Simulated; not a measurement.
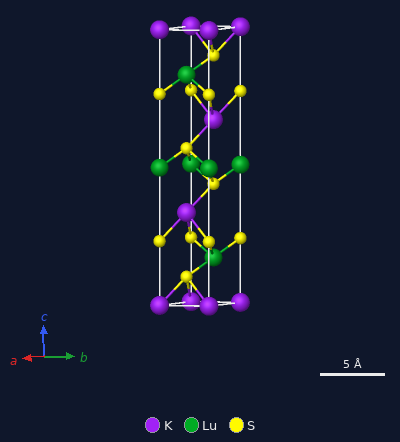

*The structure (ball-and-stick view of the cell 3 times as large as that of the calculation, set on its symmetry axes, seen at an oblique angle).*

# Single-point calculation of KLuS2 (part 1 of 2)

System: KLuS2 (R-3m, 4 atoms in the cell).
Method: DFT, HSE06, plane waves, PAW, no spin polarisation (unnamed code).

The structure derives from an entry of the Crystallography Open Database. The geometry comes from this level: r2SCAN.

### Input
```yaml
crystal:
  lattice:
    - [1.9757148951, 1.1406795265, 7.2995236071]
    - [-1.9757148951, 1.1406795265, 7.2995236071]
    - [0.0, -2.2813590531, 7.2995236071]
  atoms:
    - { symbol: K, position: [0.0, 0.0, 0.0] }
    - { symbol: Lu, position: [0.5, 0.5, 0.5] }
    - { symbol: S, position: [0.233095888, 0.233095888, 0.233095888] }
    - { symbol: S, position: [0.766904112, 0.766904112, 0.766904112] }
kpoints:
  mp_grid: { grid: [4, 4, 4] }
  band_path:
    path:
      - [0.0, 0.0, 0.0]
      - [0.5, 0.5, 0.5]
      - [0.8170536108, 0.1829463892, 0.5]
      - [0.5, -0.1829463892, 0.1829463892]
      - [0.5, 0.0, 0.0]
      - [0.3414731946, -0.3414731946, 0.0]
      - [0.6585268054, 0.0, 0.3414731946]
      - [0.5, 0.0, 0.5]
      - [0.0, 0.5, 0.5]
    npoints: 1
hamiltonian:
  xc: hse06
scf:
  occupations: { method: fixed }
  n_extra_bands: 5
output:
  forces: true
  stress: true
  eigenvalues: true
  write_density: true
  write_potential: true
  elf: true
  volumetric_format: npy
```

Launched with:
```bash
dft run input.yaml --threads 4 --pin off --max-ram 5529MiB --backend cpu --events-out ev --progress --plain --runs-dir out
```

### The program's output
```
Warning: output.stress: scf.convergence.dr2_threshold = 1e-7 eV (the SCF's general default) is looser than the 4e-10 eV advised for a printed stress (1e-10 eV for each atom of the cell: 4). What an SCF threshold leaves in a stress goes as its square root, and in the free energy as the threshold itself, and one threshold admits the most on a small cell: of the crystals measured, under no hybrid functional and no lock of the moments, on runs that ended without the residual-converged pass, on stresses that held no estimate of that error, the worst erred by over 100 MPa in a component at 1e-7 eV an atom and by under 5 at 1e-10. Set scf.convergence.dr2_threshold to 4e-10 eV or tighter. The threshold is an SCF's pass mark: one that does not reach it within its budget of iterations ends unconverged, or closes short of it on a stop that the run arms, and scf.convergence.dr2_threshold's page says what that costs each kind of run
Warning: output.stress: scf.exx.energy_threshold = 1e-6 eV is looser than the 4e-8 eV advised for a stress under a hybrid functional (1e-8 eV for each atom of the cell: 4). Every SCF of the exchange loop can meet its threshold on dr2 while the loop round them stops early: no threshold on dr2 bounds what that leaves in the stress. Set scf.exx.energy_threshold to 4e-8 eV or tighter. The threshold is the loop's pass mark: a loop that does not reach it within its budget of cycles ends unconverged, and scf.exx.energy_threshold's page has the law
basis.fft_grid_basis auto: the FFT boxes are laid along the combinations [[1, -1, 0], [0, 1, 0], [0, -1, 1]] of the cell's own vectors, 3.951, 7.648 and 3.951 Å long. The dense box has 27×54×27 points. Along the cell's own vectors, as sized, it would have 54×54×54, 4.00 times as many. Of the 12 symmetry operations that the crystal satisfies within crystal.symmetry.tolerance (time reversal apart; of a slab, those that keep its plane) the dense box along the cell's own vectors carries 12, and the one as laid loses 8 of those. basis.fft_grid_basis: typed keeps the cell's own vectors: state it where this run's energies or levels are differenced outside the engine with another run's, or held beside a run that keeps those vectors. Those combinations have planes normal to reciprocal vector 3, as the cell's own vectors have. Each planar average written beside output.write_density, output.write_potential has a row for each plane of the box: 27. The volumetric files lie along those combinations, not along the cell's own vectors: a cube or XSF file states them, and fields.json those of NumPy files.
scf.n_extra_bands = 5 over 23 filled bands (N_el = 46.0): the run solves 28 bands
Engine: dft, x86_64-unknown-linux-gnu
Pseudopotentials: kind: paw
Pseudopotential: K, paw, valence charge 9, recommended cutoff 420 eV (normal), K.paw
Pseudopotential: Lu, paw, valence charge 25, recommended cutoff 420 eV (normal), Lu.paw
Pseudopotential: S, paw, valence charge 6, recommended cutoff 420 eV (normal), S.paw
Functional definition: HSE06
  parameter a = 0.25
  parameter omega = 0.11/bohr
  exchange = pbe_x - a*pbe_x_sr(omega) + a*exact_x_sr(omega)
  correlation = pbe_c
davidson cushion auto → on  (no smearing: the cushion is to keep the highest requested band from converging to the state above it; pin scf.eigensolver.cushion to override)
Crystal: 4 atoms, lattice volume = 98.704 Å³
Basis set: ecut = 420 eV, 1975 PW (Γ), FFT grids on a1−a2, a2, −a2+a3, exchange–correlation on 54×108×54 points (8 copies of the dense FFT grid, shifted against one another)
Bands: 28, of which v1, the nominal top of the filled ones, is band 23 counted from 1 (22 counted from 0)
Symmetry: 12 space group operations
Space group: R-3m (ITA 166), of the structure as read, at distance tolerance 4.6e-5 Å
k-points: 13 of 64
Non-local potential: K, projectors of the file, l = 0: 3, l = 1: 2, l = 2: 2
Non-local potential: Lu, projectors of the file, l = 0: 3, l = 1: 2, l = 2: 2, l = 3: 3
Non-local potential: S, projectors of the file, l = 0: 2, l = 1: 2, l = 2: 2
PAW form: soft (Blöchl's): semilocal exchange-correlation on the pseudo side does not see the compensation charge
PAW frozen core: K, regenerated for the run's functional, and the local potential with it (the file was generated under x = pbe(κ = 0.804, μ = 0.2195149727645171), c = pbe(β = 0.06672455060314922))
PAW frozen core: Lu, regenerated for the run's functional, and the local potential with it (the file was generated under x = pbe(κ = 0.804, μ = 0.2195149727645171), c = pbe(β = 0.06672455060314922))
PAW frozen core: S, regenerated for the run's functional, and the local potential with it (the file was generated under x = pbe(κ = 0.804, μ = 0.2195149727645171), c = pbe(β = 0.06672455060314922))
PAW one-centre angular grid: K, 110 points (default); XC on 64 Gauss nodes
PAW one-centre angular grid: Lu, 590 points (default); XC on 96 Gauss nodes
PAW one-centre angular grid: S, 110 points (default); XC on 64 Gauss nodes
Initial density: superposition of atomic densities (neutral atoms: chi_scale 0, normalization atom), corrected by the library's trained network
Initial wavefunctions: pseudopotential atomic-orbital guess
Functional: x = pbe(κ = 0.804, μ = 0.2195149727645171), c = pbe(β = 0.06672455060314922), warm-up for x = pbe(κ = 0.804, μ = 0.2195149727645171) + 0.25 (exact − pbe) at short range (hse, ω = 0.20786987370883472 Å⁻¹), c = pbe(β = 0.06672455060314922); HSE06 as pw.x's `hse` composes it (authors' and Libxc's form: `xc: wpbeh`)
SCF iter   1: F=—  HF=-18081.734716 eV  |F-HF|=—  |Δ(HF+E_count)|=         —  Δρ=1.27e-3  dr2=1.35e-3  ethr=1.77e-3  ⟨swp⟩=11.0  Hψ=1775  notcnv=0
preconditioner: auto → none  [insulator: Δε(μ)=2.288 eV  Ē_g=10.240 eV  n_scr=28 (ndim 8)  ℏωp=22.4 eV  f_vac=0.064]
SCF iter   2: F=—  HF=-18081.737358 eV  |F-HF|=—  |Δ(HF+E_count)|=   2.64e-3  Δρ=8.52e-4  dr2=6.09e-4  ethr=2.93e-6  ⟨swp⟩=6.6  Hψ=1630  notcnv=0  defer=10
iter 3 solved again at ethr=1.09e-7 eV; its pass at ethr=1.32e-6 eV (dr2=5.01e-5 eV) is discarded
SCF iter   3: F=-18081.736738 eV  HF=-18081.736710 eV  |F-HF|=2.86e-5  |Δ(HF+E_count)|=   6.49e-4  Δρ=2.63e-4  dr2=5.03e-5  ethr=1.09e-7  ⟨swp⟩=2.9  Hψ=2015  notcnv=0
SCF 1 stopped early in 3 iterations: F = -18081.736738 eV  dr2 = 5.03e-5
  greatest PAW one-centre occupation: 0.998 electrons in one spin orbital (limit 2), on the Lu atom at site 1 (counted from 0), in its partial waves of l = 0
Initial density: handed on by an earlier stage of this run
Initial wavefunctions: those handed on with the density
Functional: x = pbe(κ = 0.804, μ = 0.2195149727645171) + 0.25 (exact − pbe) at short range (hse, ω = 0.20786987370883472 Å⁻¹), c = pbe(β = 0.06672455060314922); HSE06 as pw.x's `hse` composes it (authors' and Libxc's form: `xc: wpbeh`)
Exchange kernel: α = 0.2500, screened, ω = 0.2079 Å⁻¹, Wigner–Seitz truncation, v(0) = 1034.8842 eV·Å³, q-mesh 4×4×4, nearest image of the exchange supercell L = 15.81 Å, pair-density grid 24×50×24, without the augmentation charges, whose exchange is taken in its separable form by FFT convolution over the k-point mesh (the finest that the files' search goes to), smooth part of the exact exchange by density-matrix convolution
Frozen-core exchange: fock
SCF iter   1: F=—  HF=-18084.074552 eV  |F-HF|=—  |Δ(HF+E_count)|=         —  Δρ=7.49e-3  dr2=3.37e-2  ethr=1.09e-6  ⟨swp⟩=8.5  Hψ=2216  notcnv=0
preconditioner: auto → none  [insulator: Δε(μ)=3.327 eV  Ē_g=12.968 eV  n_scr=28 (ndim 8)  ℏωp=22.4 eV  f_vac=0.064]
SCF iter   2: F=—  HF=-18084.018289 eV  |F-HF|=—  |Δ(HF+E_count)|=   5.63e-2  Δρ=4.79e-3  dr2=2.12e-2  ethr=1.09e-6  ⟨swp⟩=5.8  Hψ=1666  notcnv=0
SCF iter   3: F=—  HF=-18083.996503 eV  |F-HF|=—  |Δ(HF+E_count)|=   2.18e-2  Δρ=1.18e-3  dr2=2.14e-3  ethr=1.09e-6  ⟨swp⟩=5.1  Hψ=1527  notcnv=0
SCF iter   4: F=—  HF=-18084.011717 eV  |F-HF|=—  |Δ(HF+E_count)|=   1.52e-2  Δρ=8.92e-4  dr2=1.23e-3  ethr=1.09e-6  ⟨swp⟩=5.1  Hψ=1431  notcnv=0
SCF iter   5: F=—  HF=-18084.011010 eV  |F-HF|=—  |Δ(HF+E_count)|=   7.06e-4  Δρ=1.13e-4  dr2=3.43e-5  ethr=1.09e-6  ⟨swp⟩=4.0  Hψ=1244  notcnv=0
SCF iter   6: F=—  HF=-18084.011261 eV  |F-HF|=—  |Δ(HF+E_count)|=   2.51e-4  Δρ=1.25e-4  dr2=3.90e-5  ethr=1.54e-8  ⟨swp⟩=5.5  Hψ=1444  notcnv=0
SCF iter   7: F=-18084.011248 eV  HF=-18084.011248 eV  |F-HF|=4.75e-7  |Δ(HF+E_count)|=   1.26e-5  Δρ=2.23e-5  dr2=1.06e-6  ethr=1.54e-8  ⟨swp⟩=4.3  Hψ=1188  notcnv=0
SCF 2 stopped early in 7 iterations: F = -18084.011248 eV  dr2 = 1.06e-6
  Residual-converged pass: ⟨swp⟩=4.0  Hψ=1250  notcnv=0  max |occ|·‖R‖ = 3.9e-6 eV (tolerance 6.7e-6 eV)  dr2=1.06e-6  dr2_onsite=1.63e-7  max |Δocc| = 0.0e0
hybrid outer 1: dexx = +1.632e-2 eV, tail = 5.26e-4 eV
Exchange kernel: α = 0.2500, screened, ω = 0.2079 Å⁻¹, Wigner–Seitz truncation, v(0) = 1034.8842 eV·Å³, q-mesh 4×4×4, nearest image of the exchange supercell L = 15.81 Å, pair-density grid 24×50×24, without the augmentation charges, whose exchange is taken in its separable form by FFT convolution over the k-point mesh (the finest that the files' search goes to), smooth part of the exact exchange by density-matrix convolution
Frozen-core exchange: fock
SCF iter   1: F=—  HF=-18084.010519 eV  |F-HF|=—  |Δ(HF+E_count)|=         —  Δρ=4.46e-5  dr2=4.00e-6  ethr=5.72e-6  ⟨swp⟩=2.5  Hψ=814  notcnv=0
preconditioner: auto → none  [insulator: Δε(μ)=3.314 eV  Ē_g=12.663 eV  n_scr=28 (ndim 8)  ℏωp=22.4 eV  f_vac=0.066]
SCF iter   2: F=—  HF=-18084.010521 eV  |F-HF|=—  |Δ(HF+E_count)|=   2.76e-6  Δρ=2.53e-5  dr2=6.33e-7  ethr=8.18e-9  ⟨swp⟩=5.5  Hψ=1361  notcnv=0  defer=1
SCF iter   3: F=—  HF=-18084.010521 eV  |F-HF|=—  |Δ(HF+E_count)|=   1.64e-7  Δρ=8.88e-6  dr2=6.15e-8  ethr=1.20e-9  ⟨swp⟩=3.0  Hψ=1001  notcnv=0
SCF iter   4: F=—  HF=-18084.010521 eV  |F-HF|=—  |Δ(HF+E_count)|=   2.06e-7  Δρ=4.35e-6  dr2=8.19e-8  ethr=9.66e-11  ⟨swp⟩=6.1  Hψ=1202  notcnv=0  defer=7
SCF iter   5: F=—  HF=-18084.010521 eV  |F-HF|=—  |Δ(HF+E_count)|=   2.04e-8  Δρ=1.38e-6  dr2=7.49e-9  ethr=9.66e-11  ⟨swp⟩=4.3  Hψ=1014  notcnv=0
SCF iter   6: F=-18084.010521 eV  HF=-18084.010521 eV  |F-HF|=9.82e-11  |Δ(HF+E_count)|=   1.84e-9  Δρ=3.38e-7  dr2=4.25e-10  ethr=1.43e-11  ⟨swp⟩=3.9  Hψ=943  notcnv=0
SCF 3 converged in 6 iterations: F = -18084.010521 eV  dr2 = 4.25e-10
  Residual-converged pass: ⟨swp⟩=4.0  Hψ=1166  notcnv=0  max |occ|·‖R‖ = 4.0e-7 eV (tolerance 6.3e-7 eV)  dr2=4.19e-10  dr2_onsite=1.41e-11  max |Δocc| = 0.0e0
hybrid outer 2: dexx = +1.444e-6 eV, tail = 6.67e-8 eV, Δε = 3.73e-3 eV (about 1.24e-4 eV left of the loop's levels), ΔF = 8.45e-3 eV/Å (tail 1.58e-3)
Exchange kernel: α = 0.2500, screened, ω = 0.2079 Å⁻¹, Wigner–Seitz truncation, v(0) = 1034.8842 eV·Å³, q-mesh 4×4×4, nearest image of the exchange supercell L = 15.81 Å, pair-density grid 24×50×24, without the augmentation charges, whose exchange is taken in its separable form by FFT convolution over the k-point mesh (the finest that the files' search goes to), smooth part of the exact exchange by density-matrix convolution
Frozen-core exchange: fock
SCF iter   1: F=—  HF=-18084.010521 eV  |F-HF|=—  |Δ(HF+E_count)|=         —  Δρ=1.64e-6  dr2=4.28e-9  ethr=7.25e-10  ⟨swp⟩=6.2  Hψ=931  notcnv=0
preconditioner: auto → none  [insulator: Δε(μ)=3.315 eV  Ē_g=12.663 eV  n_scr=28 (ndim 8)  ℏωp=22.4 eV  f_vac=0.066]
SCF iter   2: F=-18084.010521 eV  HF=-18084.010521 eV  |F-HF|=7.64e-11  |Δ(HF+E_count)|=   1.08e-9  Δρ=5.57e-7  dr2=2.31e-10  ethr=8.76e-12  ⟨swp⟩=4.3  Hψ=1239  notcnv=0
SCF 4 converged in 2 iterations: F = -18084.010521 eV  dr2 = 2.31e-10
  Residual-converged pass: ⟨swp⟩=2.5  Hψ=728  notcnv=0  max |occ|·‖R‖ = 1.4e-6 eV (tolerance 1.5e-6 eV)  dr2=2.30e-10  dr2_onsite=5.85e-11  max |Δocc| = 0.0e0
```

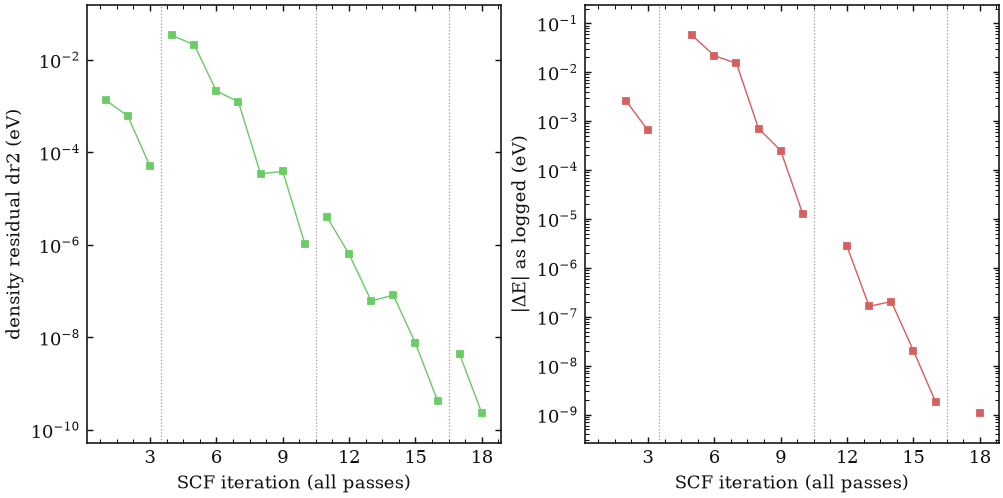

*Convergence of the self-consistent field: density residual dr2 and size of the energy change against the SCF iteration. The run starts with a semilocal functional; after that each stretch between dotted lines is one SCF of the hybrid functional between two exact rebuilds of the exchange operator by the outer loop. Early passes are stopped at a loose threshold.*

The passes take 3, 7, 6 and 2 iterations.

```
hybrid outer 3: dexx = +1.068e-9 eV, tail = 6.38e-10 eV, Δε = 6.98e-5 eV (about 1.20e-5 eV left of the loop's levels), ΔF = 2.56e-4 eV/Å (tail 1.95e-4)
NSCF: frozen V_eff on 9 k-points
hybrid SCF converged: 3 outer / 15 inner (+3 warm-up), last move |dexx| = 1.07e-9 eV, tail = 6.38e-10 eV
Stability not checked: this state was not tested for a lower state beside it, because the functional holds exact exchange (a hybrid, or Hartree-Fock), whose exchange loop this test does not read (fock_operator; see scf.lower_state_search)
Free energy (F): -18084.010521 eV
Frozen-core exchange: fock
Harris-Foulkes:  -18084.010521 eV  (|F-HF|=7.64e-11)
Internal energy: -18084.010521 eV  (E = F + TS)
E sigma→0 (E₀):  -18084.010521 eV
Fermi energy:    6.370935 eV
--- Per-component energies (eV) ---
  E_band       = -284.731447
  E_kinetic    = 884.751608
  E_local      = -9570.726626  (includes V_loc(G=0)·N_el)
  E_nonlocal   = 633.394232
  E_hartree    = 4067.925020
  E_xc         = -439.174979
  E_vxc        = -477.436618  (∫ρ·V_xc dr)
  E_exx        = -153.663459  (= α·E_x^exact, valence–valence)
  E_paw        = -9304.643024  (= ΣΔE_a)
  E_vpaw       = 416.762507  (= ΣTr[D̂ρ^β])
  E_aug_tail   = 0.000035  (compensation charges beyond the density's cutoff)
  E_ewald      = -4203.226954
  E_core_change = 1.353627  (= ΣΔE_core)
  E_smearing   = -0.000000  (= −TS)
  E_closure    = -0.000000  (closes the sum)
  Σ components = -18084.010521   (vs F -18084.010521, Δ=3.64e-12)
```

Run time: the HSE06 single point behind this (4 atoms in its input) took 45 s of wall time on 4 threads of Intel Xeon Platinum 8488C (Sapphire Rapids), with a peak memory of 1.8 GiB. The host was shared, so the time is rough. The unnamed code was a development build.
